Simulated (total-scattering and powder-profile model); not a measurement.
# A simulated diffractometer scan of MnAu₄

MnAu₄, tetragonal, space group I4/m (No. 87), with a = 6.531 Å and c = 4.002 Å (computed by DFT). The scan is simulated, not measured: kinematic lines for X-rays of 0.7293 Å, an instrument's peak width, crystallites of 25 nm and a microstrain of 0.02 %, a background and counting noise; each point is the mean of 12 steps.

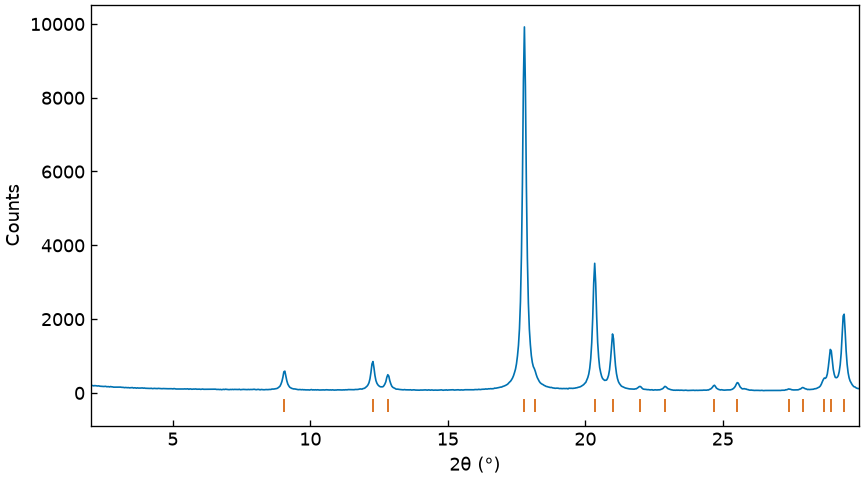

The ticks mark the lines that reach 0.4 % of the strongest; all eight that reach 3 % of the strongest form maxima of their own. The highest peak, at 17.78°, is (121) with d = 2.359 Å.
